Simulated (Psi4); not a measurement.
**N2 (nitrogen) at B3LYP/6-31G(d) (spherical functions)**

What is the vertical ionisation energy of N2 (nitrogen) at B3LYP/6-31G* (spherical functions)? 

The calculation is run with Psi4 1.11.

1 further run of the same task is left out (it didn't finish).

**Experimental background.**

From NIST CCCBDB, for the gas: vertical ionisation energy 15.58 eV.

The runs below are set against these values where they give the same quantity.

## 1. Starting point

N2: 2 atoms, total charge 0, spin state singlet. SMILES: `N#N`. The shape is that of a PBE0-D4/def2-TZVP optimisation.

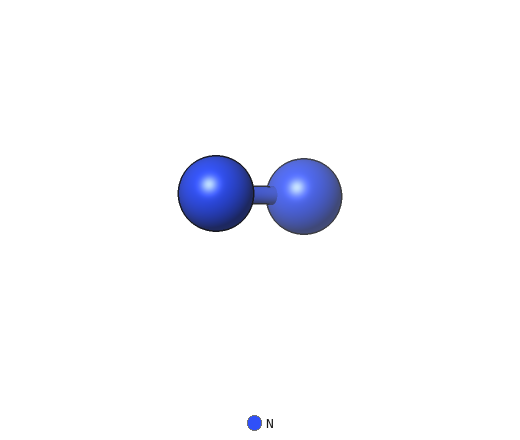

The structure, seen from a chosen angle (nitrogen blue).

## 2. Energy and forces at B3LYP/6-31G(d) (spherical functions)

job.py

```python
import psi4

psi4.set_memory('1600 MB')
psi4.set_num_threads(1)
psi4.set_output_file('output.dat', False)

molecule = psi4.geometry("""
0 1
N      0.465500    -0.150300     0.239800
N     -0.465500     0.150300    -0.239800
symmetry c1
no_reorient
no_com
""")

psi4.set_options(dict(puream=True, e_convergence=1e-09, d_convergence=1e-08, scf_type='pk', dft_radial_points=99, dft_spherical_points=590))

energy_value, wavefunction = psi4.gradient("b3lyp/6-31G*", return_wfn=True)
psi4.oeprop(wavefunction, "LOWDIN_CHARGES", "MULLIKEN_CHARGES", "MAYER_INDICES")
print('gradient / Eh bohr^-1')
print(energy_value.np.round(6))
print(f'energy = {wavefunction.energy():.10f} Eh')
```

Run with:

```
$ python job.py
```

output.dat:

```text
[...]
  Running in c1 symmetry.
[...]
  Nuclear repulsion =   23.798341769446314
[...]
  Multiplicity = 1
[...]
  Nalpha       = 7
  Nbeta        = 7
[...]
    Number of basis functions: 28
[...]
   @RKS iter   1:  -109.48735396294346   -4.42671e-01   8.85681e-03 ADIIS/DIIS
[...]
   @RKS iter   7:  -109.51998359055541    2.13163e-13   2.76169e-10 DIIS
[...]
    Orbital Energies [Eh]
    ---------------------
    Doubly Occupied:
       1A    -14.438267     2A    -14.436624     3A     -1.132470
       4A     -0.547301     5A     -0.466560     6A     -0.466560
       7A     -0.426000
[...]
  @RKS Final Energy:  -109.51998359055541
   => Energetics <=
    Nuclear Repulsion Energy =             23.7983417694463135
    One-Electron Energy =                -194.8331843538065016
    Two-Electron Energy =                  72.6027129161824263
    DFT Exchange-Correlation Energy =     -11.0878539223776578
    Empirical Dispersion Energy =           0.0000000000000000
    VV10 Nonlocal Energy =                  0.0000000000000000
    Total Energy =                       -109.5199835905554124
[...]
 Multipole Moments:
 ------------------------------------------------------------------------------------
     Multipole            Electronic (a.u.)      Nuclear  (a.u.)        Total (a.u.)
 ------------------------------------------------------------------------------------
 L = 1.  Multiply by 2.5417464519 to convert [e a0] to [Debye]
 Dipole X            :         -0.0000000            0.0000000           -0.0000000
 Dipole Y            :          0.0000000            0.0000000            0.0000000
 Dipole Z            :         -0.0000000            0.0000000           -0.0000000
 Magnitude           :                                                    0.0000000
[...]
  -Total Gradient:
     Atom            X                  Y                   Z
    ------   -----------------  -----------------  -----------------
       1       -0.043051497766     0.013900408409    -0.022177764048
       2        0.043051497766    -0.013900408409     0.022177764048
[...]
  Mulliken Charges: (a.u.)
   Center  Symbol    Alpha    Beta     Spin     Total
       1     N     3.50000  3.50000  0.00000 -0.00000
       2     N     3.50000  3.50000  0.00000  0.00000
   Total alpha =  7.00000, Total beta =  7.00000, Total charge =  0.00000
  Lowdin Charges: (a.u.)
   Center  Symbol    Alpha    Beta     Spin     Total
       1     N     3.50000  3.50000  0.00000 -0.00000
       2     N     3.50000  3.50000  0.00000  0.00000
  Total alpha =  7.00000, Total beta =  7.00000, Total charge = -0.00000
[...]
```

Standard output:

```text
gradient / Eh bohr^-1
[[-0.043051  0.0139   -0.022178]
 [ 0.043051 -0.0139    0.022178]]
energy = -109.5199835906 Eh
```

Run time: 1.8 s. Hardware: 1 thread of AMD EPYC 9R45 (Zen 5), shared host; peak memory 0.29 GiB.

## 3. The doublet cation: the energy at UB3LYP/6-31G(d) (spherical functions)

job.json

```json
{
 "schema_name": "qcschema_input",
 "schema_version": 1,
 "molecule": {
  "schema_name": "qcschema_molecule",
  "schema_version": 2,
  "symbols": ["N", "N"],
  "geometry": [0.87966751, -0.28402584, 0.45315632, -0.87966751, 0.28402584, -0.45315632],
  "molecular_charge": 1,
  "molecular_multiplicity": 2,
  "fix_symmetry": "c1",
  "fix_com": true,
  "fix_orientation": true
 },
 "driver": "energy",
 "model": {
  "method": "b3lyp",
  "basis": "6-31G*"
 },
 "keywords": {
  "reference": "uks",
  "puream": true,
  "e_convergence": 1e-09,
  "d_convergence": 1e-08,
  "scf_type": "pk",
  "dft_radial_points": 99,
  "dft_spherical_points": 590,
  "maxiter": 200
 }
}
```

Run with:

```
$ psi4 --qcschema job.json -n 1 --memory 1600MB
```

stdout:

```text
[...]
  Running in c1 symmetry.
[...]
  Nuclear repulsion =   23.798341825492368
[...]
  Multiplicity = 2
[...]
  Nalpha       = 7
  Nbeta        = 6
[...]
    Number of basis functions: 28
[...]
   @UKS iter   1:  -108.93524202552500    1.09441e-01   3.53560e-03 ADIIS/DIIS
[...]
   @UKS iter   8:  -108.94165498219057   -8.52651e-14   6.18424e-10 DIIS
[...]
   @S^2 Observed:                7.532844078E-01
[...]
    Orbital Energies [Eh]
    ---------------------
    Alpha Occupied:
       1A    -14.943262     2A    -14.941550     3A     -1.589427
       4A     -1.016110     5A     -0.909620     6A     -0.896606
       7A     -0.896606
    Alpha Virtual:
       8A     -0.445320     9A     -0.445320    10A      0.078383
      11A      0.240184    12A      0.245630    13A      0.245630
      14A      0.332522    15A      0.374648    16A      0.396438
      17A      0.396438    18A      0.932377    19A      1.031522
      20A      1.031522    21A      1.112706    22A      1.112706
      23A      1.532010    24A      1.532010    25A      2.044646
[...]
  @UKS Final Energy:  -108.94165498219057
   => Energetics <=
    Nuclear Repulsion Energy =             23.7983418254923684
    One-Electron Energy =                -188.4493428511510729
    Two-Electron Energy =                  66.4445895622483675
    DFT Exchange-Correlation Energy =     -10.7352435187802353
    Empirical Dispersion Energy =           0.0000000000000000
    VV10 Nonlocal Energy =                  0.0000000000000000
    Total Energy =                       -108.9416549821905704
[...]
 Multipole Moments:
 ------------------------------------------------------------------------------------
     Multipole            Electronic (a.u.)      Nuclear  (a.u.)        Total (a.u.)
 ------------------------------------------------------------------------------------
 L = 1.  Multiply by 2.5417464519 to convert [e a0] to [Debye]
 Dipole X            :         -0.0000000            0.0000000           -0.0000000
 Dipole Y            :          0.0000000            0.0000000            0.0000000
 Dipole Z            :         -0.0000000            0.0000000           -0.0000000
 Magnitude           :                                                    0.0000000
[...]
```

The result, in JSON:

```text
{
 "driver": "energy",
 "model": {
  "method": "b3lyp",
  "basis": "6-31G*"
 },
 "success": true,
 "return_result": -108.94165498219057,
 "properties": {
  "calcinfo_nbasis": 28,
  "calcinfo_nmo": 28,
  "calcinfo_nalpha": 7,
  "calcinfo_nbeta": 6,
  "calcinfo_natom": 2,
  "nuclear_repulsion_energy": 23.79834182549237,
  "return_energy": -108.94165498219057,
  "scf_one_electron_energy": -188.44934285115107,
  "scf_two_electron_energy": 66.44458956224837,
  "scf_xc_energy": -10.735243518780235,
  "scf_dipole_moment": [-5.082355369889768e-10, 1.640932043023291e-10, -2.618107675100845e-10],
  "scf_total_energy": -108.94165498219057,
  "scf_iterations": 8
 }
}
```

Run time: 2.4 s. Hardware: 1 thread of AMD EPYC 9R45 (Zen 5), shared host; peak memory 0.29 GiB.

## 4. Outcome

Level: B3LYP/6-31G* (spherical functions).

```
                                          quantity          value
                          singlet N2: total energy  -109.51998 Eh
                         singlet N2: dipole moment         0.00 D
                           singlet N2: HOMO energy      -11.59 eV
                           singlet N2: LUMO energy       -0.42 eV
                         singlet N2: HOMO–LUMO gap       11.17 eV
              singlet N2: largest force on an atom     2.591 eV/Å
                      doublet cation: total energy  -108.94165 Eh
doublet cation: HOMO energy (highest over α and β)      -24.02 eV
 doublet cation: LUMO energy (lowest over α and β)      -19.87 eV
                              doublet cation: ⟨S²⟩          0.753
vertical ionisation energy (to the doublet cation)      15.737 eV
```

In words: Removing an electron at fixed nuclei costs 15.74 eV (1518 kJ/mol). The largest force (singlet N2) is 2.59 eV/Å: the shape isn't a stationary point for this species at this level. The negative HOMO energy of the first species, 11.59 eV, lies 4.15 eV below that difference. The measured vertical value is 15.58 eV (NIST CCCBDB): this level is 0.16 eV (1.0 %) too high.
